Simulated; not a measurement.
**CH₃ClMoO₂S: single points with varied inputs**

Aim: run CH₃ClMoO₂S under a spread of inputs, and see what each costs and gives.

Computed with an electronic-structure code, Gaussian basis. Level: the settings change from run to run.

**1. The relaxed structure**

An earlier PBE0-D4 in a triple-zeta def2 set relaxation fixed the geometry. Mo takes a core potential in def2 sets; no spin-orbit term is included.

SMILES `C[O][Mo](=[O])(=[S])[Cl]`, 9 atoms, charge 0, spin multiplicity 1.

Atoms are counted from 1 here; the program's logs count them from 0.

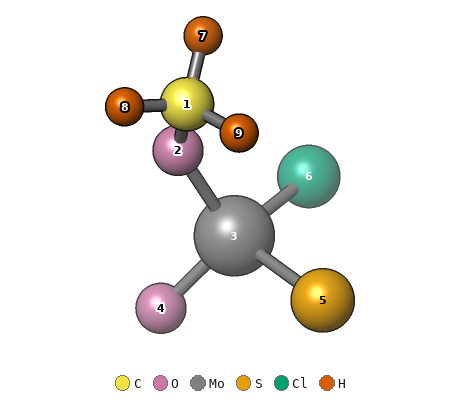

The structure; carbon yellow, oxygen pink, molybdenum grey, sulfur amber, chlorine teal, hydrogen orange; atoms are numbered from 1 in the order of the file.

**2. B97/x2c-TZVPPall**

Set apart from the defaults: charge -1, multiplicity 2, atoms shaken by 0.03 Å, a point charge of -1.00 e beside it.

in.yaml

```yaml
crystal:
  periodic: [false, false, false]
  atoms:
    - {symbol: C, position_ang: [-0.984287, 0.999931, 0.629671]}
    - {symbol: O, position_ang: [-0.028902, 0.571148, -0.204461]}
    - {symbol: Mo, position_ang: [0.976782, -0.898750, -0.656943]}
    - {symbol: O, position_ang: [1.032629, -1.027973, -2.353891]}
    - {symbol: S, position_ang: [-0.038882, -2.547669, 0.055004]}
    - {symbol: Cl, position_ang: [3.033652, -0.750982, 0.154667]}
    - {symbol: H, position_ang: [-0.571247, 1.626177, 1.373815]}
    - {symbol: H, position_ang: [-1.764093, 1.633755, 0.015265]}
    - {symbol: H, position_ang: [-1.451038, 0.137052, 1.098103]}
basis:
  gaussian: {orbitals: x2c-TZVPPall, point_charges: [{charge: -1.00, position_ang: [7.910, 0.854, -0.149]}]}
total_charge: -1
magnetization: {spin_polarized: true, initial_magnetization: 1}
hamiltonian: {xc: {name: B97}}
output: {forces: true}
```

Run with:

```bash
$ dft run in.yaml --threads 4 --pin off --events-out ev --progress --plain --max-ram 11315MiB
```

Log:

```text
Functional definition: B97
  name "B97"
  cite "Becke, J. Chem. Phys. 107, 8554 (1997) doi:10.1063/1.475007"
  parameter cx = 0.1943
  parameter cx0 = 0.8094
  parameter cx1 = 0.5073
  parameter cx2 = 0.7481
  parameter css0 = 0.1737
  parameter css1 = 2.3487
  parameter css2 = -2.4868
  parameter cos0 = 0.9454
  parameter cos1 = 0.7471
  parameter cos2 = -4.5961
  exchange = spin_sum(e_x_unif_s*poly(b97_u_x, cx0, cx1, cx2)) + cx*exact_x
  correlation = spin_sum(e_c_pw_same_spin*poly(b97_u_same, css0, css1, css2))
      + integral(e_c_pw_opposite_spin*poly(b97_u_opposite, cos0, cos1, cos2))
1869 factors; their error is unknown
mean field evaluation 1: about -138764.9305 eV, gradient 4.7e1 eV
mean field evaluation 2: about -138644.0319 eV, gradient 1.9e2 eV
mean field evaluation 4: about -138772.0560 eV, gradient 1.7e1 eV
mean field evaluation 8: about -138773.0594 eV, gradient 4.0e-1 eV
mean field evaluation 16: about -138773.2298 eV, gradient 2.7e-1 eV
mean field evaluation 32: about -138773.2462 eV, gradient 1.5e-5 eV
mean field -138773.24624192 eV, -5099.8227355057 hartree, gradient 2.5e-6 eV, S^2 0.753698; 5 other end points of the search recorded, 0 dependent functions left out
the calculation of the forces begins
reference -138773.24628323 eV, -5099.8227370240 hartree; 51, 50 occupied and 247, 248 virtual orbitals, 1869 factors
Total energy: -138773.24628323 eV, -5099.8227370240 hartree
Relativity: scalar
Atom 0 at    -0.984287     0.999931     0.629671 Å, force    -2.132460     0.739986    -1.067520 eV/Å
Atom 1 at    -0.028902     0.571148    -0.204461 Å, force     0.088408     1.265839    -0.536376 eV/Å
Atom 2 at     0.976782    -0.898750    -0.656943 Å, force     1.023432     1.518343    -3.061488 eV/Å
Atom 3 at     1.032629    -1.027973    -2.353891 Å, force     0.458862    -0.232624    -0.712933 eV/Å
Atom 4 at    -0.038882    -2.547669     0.055004 Å, force    -2.104874    -3.351303     1.804750 eV/Å
Atom 5 at     3.033652    -0.750982     0.154667 Å, force     1.827451     0.035856     0.858631 eV/Å
Atom 6 at    -0.571247     1.626177     1.373815 Å, force     0.352304     1.021622     1.251400 eV/Å
Atom 7 at    -1.764093     1.633755     0.015265 Å, force     0.875259    -0.978676     1.156554 eV/Å
Atom 8 at    -1.451038     0.137052     1.098103 Å, force    -0.633957    -0.099696     0.291543 eV/Å
Dipole moment:     0.195160     0.766593     0.375555 e Å
```

It took 83 s on 4 threads of Intel Xeon Platinum 8488C, shared host; peak memory 2.8 GiB.

Largest force 4.350 eV/Å, ⟨S²⟩ 0.754.

**3. B2GP-PLYP/def2-mTZVP**

Set apart from the defaults: relativity set to none, the search for lower states set to light.

in.yaml

```yaml
crystal:
  periodic: [false, false, false]
  atoms:
    - {symbol: C, position_ang: [-1.014129, 1.043670, 0.609072]}
    - {symbol: O, position_ang: [-0.000592, 0.634248, -0.279670]}
    - {symbol: Mo, position_ang: [0.945852, -0.868683, -0.712790]}
    - {symbol: O, position_ang: [1.018968, -1.018386, -2.371390]}
    - {symbol: S, position_ang: [-0.072699, -2.532968, 0.079700]}
    - {symbol: Cl, position_ang: [3.026196, -0.776567, 0.149115]}
    - {symbol: H, position_ang: [-0.580403, 1.720307, 1.349118]}
    - {symbol: H, position_ang: [-1.783811, 1.572523, 0.043322]}
    - {symbol: H, position_ang: [-1.450783, 0.179655, 1.116425]}
basis:
  gaussian: {orbitals: def2-mTZVP}
hamiltonian: {xc: {name: B2GP-PLYP}, pseudopotentials: {relativity: none}}
scf: {lower_state_search: light}
```

Launched as before.

Log:

```text
Functional definition: B2GP-PLYP
  name "B2GP-PLYP"
  cite "Karton, Tarnopolsky, Lamère, Schatz & Martin, J. Phys. Chem. A 112, 12868 (2008) doi:10.1021/jp801805p"
  cite "Becke, Phys. Rev. A 38, 3098 (1988) doi:10.1103/PhysRevA.38.3098"
  cite "Lee, Yang & Parr, Phys. Rev. B 37, 785 (1988) doi:10.1103/PhysRevB.37.785"
  parameter a = 0.65
  parameter c = 0.36
  exchange = (1 - a)*b88_x + a*exact_x
  correlation = (1 - c)*lyp_c + c*(mp2_os + mp2_ss)
1464 factors; integrals over basis functions are off by at most 9.5e-4 eV
mean field evaluation 1: about -30353.9723 eV, gradient 7.8e1 eV
mean field evaluation 2: about -30354.0566 eV, gradient 7.8e1 eV
mean field evaluation 4: about -30364.3668 eV, gradient 2.0e1 eV
mean field evaluation 8: about -30365.0845 eV, gradient 1.2e0 eV
mean field evaluation 16: about -30365.0957 eV, gradient 1.3e-2 eV
mean field -30365.09565826 eV, -1115.8966832401 hartree, gradient 3.8e-6 eV, S^2 0.000000; 0 other end points of the search recorded, 0 dependent functions left out
13 core orbitals not correlated: weight in the atoms' cores, before any rotation towards them, 1.000 or more for the frozen orbitals, at most 0.000 for the correlated occupied ones
reference -30365.09580785 eV, -1115.8966887375 hartree; 23, 23 occupied and 117, 117 virtual orbitals, 1464 factors
second order -41.44060295 eV of doubles, -0.00000000 eV of singles
Total energy: -30380.01442492 eV, -1116.4449378024 hartree
```

Run time: 3.8 s. Hardware: 4 threads of Intel Xeon Platinum 8488C, shared host.

**4. SVWN5/def2-mTZVP**

This run has atoms shaken by 0.15 Å, a point charge of 2.00 e beside it.

in.yaml

```yaml
crystal:
  periodic: [false, false, false]
  atoms:
    - {symbol: C, position_ang: [-0.896665, 0.826645, 0.582594]}
    - {symbol: O, position_ang: [-0.185524, 0.665797, -0.414274]}
    - {symbol: Mo, position_ang: [0.959439, -0.871251, -0.789365]}
    - {symbol: O, position_ang: [1.137285, -0.884346, -1.984135]}
    - {symbol: S, position_ang: [0.138502, -2.124550, -0.149414]}
    - {symbol: Cl, position_ang: [3.018132, -0.833564, -0.029908]}
    - {symbol: H, position_ang: [-0.522152, 1.944425, 1.402916]}
    - {symbol: H, position_ang: [-1.714618, 1.752659, -0.114389]}
    - {symbol: H, position_ang: [-1.105976, 0.217386, 1.228902]}
basis:
  gaussian: {orbitals: def2-mTZVP, point_charges: [{charge: 2.00, position_ang: [7.162, -0.500, -0.663]}]}
hamiltonian: {xc: {name: SVWN5}}
```

Launched as before.

Log:

```text
Functional definition: SVWN5
  name "SVWN5"
  cite "Dirac, Proc. Camb. Phil. Soc. 26, 376 (1930) doi:10.1017/S0305004100016108"
  cite "Slater, Phys. Rev. 81, 385 (1951) doi:10.1103/PhysRev.81.385"
  cite "Vosko, Wilk & Nusair, Can. J. Phys. 58, 1200 (1980) doi:10.1139/p80-159"
  exchange = slater_x
  correlation = vwn5_c
1370 factors; their error is unknown
mean field evaluation 1: about -30235.5174 eV, gradient 1.0e2 eV
mean field evaluation 2: about -30023.9229 eV, gradient 2.8e2 eV
mean field evaluation 4: about -30249.9386 eV, gradient 5.7e1 eV
mean field evaluation 8: about -30255.8376 eV, gradient 1.9e0 eV
mean field evaluation 16: about -30255.8044 eV, gradient 1.2e-2 eV
mean field -30255.80443750 eV, -1111.8803049571 hartree, gradient 8.9e-5 eV, S^2 0.000000; 0 other end points of the search recorded, 0 dependent functions left out
reference -30255.80449471 eV, -1111.8803070596 hartree; 36, 36 occupied and 117, 117 virtual orbitals, 1370 factors
Total energy: -30255.80449471 eV, -1111.8803070596 hartree
```

Run time: 0.75 s. Hardware: 4 threads of Intel Xeon Platinum 8488C, shared host.

**5. SVWN5/def2-mTZVPP**

This run has atoms shaken by 0.15 Å.

in.yaml

```yaml
crystal:
  periodic: [false, false, false]
  atoms:
    - {symbol: C, position_ang: [-0.991373, 1.195752, 0.885311]}
    - {symbol: O, position_ang: [0.094977, 0.502923, -0.163477]}
    - {symbol: Mo, position_ang: [0.907978, -0.887423, -0.714452]}
    - {symbol: O, position_ang: [0.943902, -1.045693, -2.467471]}
    - {symbol: S, position_ang: [0.010857, -2.380210, -0.137683]}
    - {symbol: Cl, position_ang: [3.055223, -0.881874, 0.105229]}
    - {symbol: H, position_ang: [-0.560483, 1.640496, 1.272303]}
    - {symbol: H, position_ang: [-1.827523, 1.509872, -0.017869]}
    - {symbol: H, position_ang: [-1.487809, 0.319777, 1.006282]}
basis:
  gaussian: {orbitals: def2-mTZVPP}
hamiltonian: {xc: {name: SVWN5}}
output: {forces: true}
```

Same command.

Log:

```text
Functional definition: SVWN5
  name "SVWN5"
  cite "Dirac, Proc. Camb. Phil. Soc. 26, 376 (1930) doi:10.1017/S0305004100016108"
  cite "Slater, Phys. Rev. 81, 385 (1951) doi:10.1103/PhysRev.81.385"
  cite "Vosko, Wilk & Nusair, Can. J. Phys. 58, 1200 (1980) doi:10.1139/p80-159"
  exchange = slater_x
  correlation = vwn5_c
1465 factors; their error is unknown
mean field evaluation 1: about -30255.5289 eV, gradient 9.6e1 eV
mean field evaluation 2: about -30002.8534 eV, gradient 2.8e2 eV
mean field evaluation 4: about -30264.2635 eV, gradient 6.2e1 eV
mean field evaluation 8: about -30273.3527 eV, gradient 1.0e1 eV
mean field evaluation 16: about -30273.5238 eV, gradient 3.0e-2 eV
mean field -30273.52378699 eV, -1112.5314790406 hartree, gradient 5.1e-5 eV, S^2 0.000000; 0 other end points of the search recorded, 0 dependent functions left out
the calculation of the forces begins
reference -30273.52384737 eV, -1112.5314812594 hartree; 36, 36 occupied and 133, 133 virtual orbitals, 1465 factors
Total energy: -30273.52384737 eV, -1112.5314812594 hartree
Atom 0 at    -0.991373     1.195752     0.885311 Å, force   -22.421587   -23.741714   -28.520844 eV/Å
Atom 1 at     0.094977     0.502923    -0.163477 Å, force    -4.175582     6.393329     3.382846 eV/Å
Atom 2 at     0.907978    -0.887423    -0.714452 Å, force    10.802450     7.465163    -8.232689 eV/Å
Atom 3 at     0.943902    -1.045693    -2.467471 Å, force    -0.129639     0.539616     1.452629 eV/Å
Atom 4 at     0.010857    -2.380210    -0.137683 Å, force    -7.617680   -12.669284     5.252739 eV/Å
Atom 5 at     3.055223    -0.881874     0.105229 Å, force    -0.283218    -0.101521    -0.039116 eV/Å
Atom 6 at    -0.560483     1.640496     1.272303 Å, force    22.519763    24.230455    21.618564 eV/Å
Atom 7 at    -1.827523     1.509872    -0.017869 Å, force     2.479065     0.647830     2.548253 eV/Å
Atom 8 at    -1.487809     0.319777     1.006282 Å, force    -1.173571    -2.763876     2.537619 eV/Å
Dipole moment:    -0.855435     0.514712     0.741126 e Å
```

It took 1.1 s on 4 threads of Intel Xeon Platinum 8488C, shared host.

Largest force 43.357 eV/Å, dipole 5.97 D.

**6. revPBE/def2-TZVPP**

Set apart from the defaults: charge +1, multiplicity 2, atoms shaken by 0.03 Å, D4 dispersion.

in.yaml

```yaml
crystal:
  periodic: [false, false, false]
  atoms:
    - {symbol: C, position_ang: [-1.014435, 1.077873, 0.587506]}
    - {symbol: O, position_ang: [-0.057517, 0.610401, -0.313029]}
    - {symbol: Mo, position_ang: [0.983281, -0.810388, -0.755259]}
    - {symbol: O, position_ang: [1.032816, -1.010785, -2.342997]}
    - {symbol: S, position_ang: [-0.010158, -2.552716, 0.069241]}
    - {symbol: Cl, position_ang: [3.020920, -0.762998, 0.148798]}
    - {symbol: H, position_ang: [-0.569474, 1.755074, 1.331919]}
    - {symbol: H, position_ang: [-1.759745, 1.549966, 0.067263]}
    - {symbol: H, position_ang: [-1.475501, 0.185347, 1.137095]}
basis:
  gaussian: {orbitals: def2-TZVPP}
total_charge: 1
magnetization: {spin_polarized: true, initial_magnetization: 1}
hamiltonian: {xc: {name: revPBE}, dispersion: d4}
output: {forces: true}
```

Launched as before.

Log:

```text
Functional definition: revPBE
  name "revPBE"
  cite "Zhang & Yang, Phys. Rev. Lett. 80, 890 (1998) doi:10.1103/PhysRevLett.80.890"
  cite "Perdew, Burke & Ernzerhof, Phys. Rev. Lett. 77, 3865 (1996) doi:10.1103/PhysRevLett.77.3865"
  parameter kappa = 1.245
  parameter beta = 0.06672455060314922
  exchange = pbe_x(kappa = kappa, mu = beta*pi^2/3)
  correlation = pbe_c(beta = beta)
1536 factors; their error is unknown
mean field evaluation 1: about -30353.6477 eV, gradient 9.2e1 eV
mean field evaluation 2: about -29841.7365 eV, gradient 2.9e2 eV
mean field evaluation 4: about -30309.0291 eV, gradient 1.4e2 eV
mean field evaluation 8: about -30388.1901 eV, gradient 9.2e0 eV
mean field evaluation 16: about -30388.7262 eV, gradient 5.2e-2 eV
mean field evaluation 32: about -30388.7262 eV, gradient 1.0e-4 eV
mean field -30388.72618307 eV, -1116.7650890095 hartree, gradient 2.3e-5 eV, S^2 0.758091; 6 other end points of the search recorded, 0 dependent functions left out
the calculation of the forces begins
reference -30388.72624812 eV, -1116.7650913998 hartree; 36, 35 occupied and 239, 240 virtual orbitals, 1536 factors
Total energy: -30389.43977180 eV, -1116.7913129114 hartree
Atom 0 at    -1.014435     1.077873     0.587506 Å, force     0.288387    -1.870836     2.874606 eV/Å
Atom 1 at    -0.057517     0.610401    -0.313029 Å, force     1.050854    -0.387246    -0.824555 eV/Å
Atom 2 at     0.983281    -0.810388    -0.755259 Å, force     0.711165     1.842391     4.296792 eV/Å
Atom 3 at     1.032816    -1.010785    -2.342997 Å, force     0.029891    -0.617234    -4.740601 eV/Å
Atom 4 at    -0.010158    -2.552716     0.069241 Å, force    -0.757163    -1.434146     0.461688 eV/Å
Atom 5 at     3.020920    -0.762998     0.148798 Å, force     0.049773     0.097982    -0.001688 eV/Å
Atom 6 at    -0.569474     1.755074     1.331919 Å, force     0.161240    -0.026795    -0.107865 eV/Å
Atom 7 at    -1.759745     1.549966     0.067263 Å, force    -2.031075     1.468165    -1.513402 eV/Å
Atom 8 at    -1.475501     0.185347     1.137095 Å, force     0.496928     0.927717    -0.444974 eV/Å
Dipole moment:    -0.550527     0.078875     0.466675 e Å
```

It took 9.5 s on 4 threads of Intel Xeon Platinum 8488C, shared host; peak memory 0.67 GiB.

Largest force 4.781 eV/Å, ⟨S²⟩ 0.758.

**7. BLYP/def2-SVP**

This run has atoms shaken by 0.15 Å, D3(BJ) dispersion.

in.yaml

```yaml
crystal:
  periodic: [false, false, false]
  atoms:
    - {symbol: C, position_ang: [-0.963800, 1.127647, 0.555811]}
    - {symbol: O, position_ang: [-0.157211, 0.572436, -0.190474]}
    - {symbol: Mo, position_ang: [0.944014, -0.577319, -0.327966]}
    - {symbol: O, position_ang: [0.860267, -0.837887, -2.545456]}
    - {symbol: S, position_ang: [-0.039642, -2.618141, 0.085283]}
    - {symbol: Cl, position_ang: [2.879001, -1.048302, 0.214896]}
    - {symbol: H, position_ang: [-0.514852, 1.968494, 1.524605]}
    - {symbol: H, position_ang: [-1.807152, 1.509183, -0.107937]}
    - {symbol: H, position_ang: [-1.545970, -0.020517, 1.251314]}
basis:
  gaussian: {orbitals: def2-SVP}
hamiltonian: {xc: {name: BLYP}, dispersion: d3bj}
output: {forces: true}
```

Same command.

Log:

```text
Functional definition: BLYP
  name "BLYP"
  cite "Becke, Phys. Rev. A 38, 3098 (1988) doi:10.1103/PhysRevA.38.3098"
  cite "Lee, Yang & Parr, Phys. Rev. B 37, 785 (1988) doi:10.1103/PhysRevB.37.785"
  parameter beta = 0.0042
  parameter a = 0.04918
  parameter b = 0.132
  parameter c = 0.2533
  parameter d = 0.349
  exchange = b88_x(beta = beta)
  correlation = lyp_c(a = a, b = b, c = c, d = d)
1321 factors; their error is unknown
mean field evaluation 1: about -30354.7807 eV, gradient 9.9e1 eV
mean field evaluation 2: about -29925.2140 eV, gradient 3.2e2 eV
mean field evaluation 4: about -30295.2445 eV, gradient 1.7e2 eV
mean field evaluation 8: about -30348.7271 eV, gradient 1.2e2 eV
mean field evaluation 16: about -30377.5215 eV, gradient 1.2e-3 eV
mean field evaluation 32: about -30376.3919 eV, gradient 2.2e1 eV
mean field -30377.45864587 eV, -1116.3510146547 hartree, gradient 1.8e-5 eV, S^2 0.000000; 2 other end points of the search recorded, 0 dependent functions left out
the calculation of the forces begins
reference -30377.45906935 eV, -1116.3510302172 hartree; 36, 36 occupied and 88, 88 virtual orbitals, 1321 factors
Total energy: -30378.16830568 eV, -1116.3770941719 hartree
Atom 0 at    -0.963800     1.127647     0.555811 Å, force    -7.719568     2.810350     7.859701 eV/Å
Atom 1 at    -0.157211     0.572436    -0.190474 Å, force    -2.980629     7.300154    -1.921528 eV/Å
Atom 2 at     0.944014    -0.577319    -0.327966 Å, force     3.622937   -14.818845   -11.584748 eV/Å
Atom 3 at     0.860267    -0.837887    -2.545456 Å, force     0.671185     1.139207     6.115178 eV/Å
Atom 4 at    -0.039642    -2.618141     0.085283 Å, force     0.486428     2.613879     0.257488 eV/Å
Atom 5 at     2.879001    -1.048302     0.214896 Å, force     5.895133    -0.362507     2.047305 eV/Å
Atom 6 at    -0.514852     1.968494     1.524605 Å, force    -1.128316    -2.104051    -2.804177 eV/Å
Atom 7 at    -1.807152     1.509183    -0.107937 Å, force     0.273839     0.478293     1.120684 eV/Å
Atom 8 at    -1.545970    -0.020517     1.251314 Å, force     0.878991     2.943518    -1.089904 eV/Å
Dipole moment:    -0.135530     0.821085     0.848993 e Å
```

Wall time 1.9 s (4 threads of Intel Xeon Platinum 8488C, shared host).

Largest force 19.155 eV/Å, dipole 5.71 D.

**8. B2GP-PLYP/def2-mTZVPP**

in.yaml

```yaml
crystal:
  periodic: [false, false, false]
  atoms:
    - {symbol: C, position_ang: [-1.014129, 1.043670, 0.609072]}
    - {symbol: O, position_ang: [-0.000592, 0.634248, -0.279670]}
    - {symbol: Mo, position_ang: [0.945852, -0.868683, -0.712790]}
    - {symbol: O, position_ang: [1.018968, -1.018386, -2.371390]}
    - {symbol: S, position_ang: [-0.072699, -2.532968, 0.079700]}
    - {symbol: Cl, position_ang: [3.026196, -0.776567, 0.149115]}
    - {symbol: H, position_ang: [-0.580403, 1.720307, 1.349118]}
    - {symbol: H, position_ang: [-1.783811, 1.572523, 0.043322]}
    - {symbol: H, position_ang: [-1.450783, 0.179655, 1.116425]}
basis:
  gaussian: {orbitals: def2-mTZVPP}
hamiltonian: {xc: {name: B2GP-PLYP}}
```

Same command.

Log:

```text
Functional definition: B2GP-PLYP
  name "B2GP-PLYP"
  cite "Karton, Tarnopolsky, Lamère, Schatz & Martin, J. Phys. Chem. A 112, 12868 (2008) doi:10.1021/jp801805p"
  cite "Becke, Phys. Rev. A 38, 3098 (1988) doi:10.1103/PhysRevA.38.3098"
  cite "Lee, Yang & Parr, Phys. Rev. B 37, 785 (1988) doi:10.1103/PhysRevB.37.785"
  parameter a = 0.65
  parameter c = 0.36
  exchange = (1 - a)*b88_x + a*exact_x
  correlation = (1 - c)*lyp_c + c*(mp2_os + mp2_ss)
1613 factors; integrals over basis functions are off by at most 8.8e-4 eV
mean field evaluation 1: about -30354.5179 eV, gradient 7.7e1 eV
mean field evaluation 2: about -30354.5242 eV, gradient 7.7e1 eV
mean field evaluation 4: about -30364.5593 eV, gradient 2.0e1 eV
mean field evaluation 8: about -30365.2702 eV, gradient 3.9e-1 eV
mean field evaluation 16: about -30365.2704 eV, gradient 1.9e-3 eV
mean field -30365.27036527 eV, -1115.9031036043 hartree, gradient 6.3e-6 eV, S^2 0.000000; 0 other end points of the search recorded, 0 dependent functions left out
13 core orbitals not correlated: weight in the atoms' cores, before any rotation towards them, 1.000 or more for the frozen orbitals, at most 0.000 for the correlated occupied ones
reference -30365.27051014 eV, -1115.9031089282 hartree; 23, 23 occupied and 133, 133 virtual orbitals, 1613 factors
second order -43.11684786 eV of doubles, -0.00000000 eV of singles
Total energy: -30380.79257537 eV, -1116.4735343041 hartree
```

Run time: 4.2 s. Hardware: 4 threads of Intel Xeon Platinum 8488C, shared host.

[end of part 1 of 2]
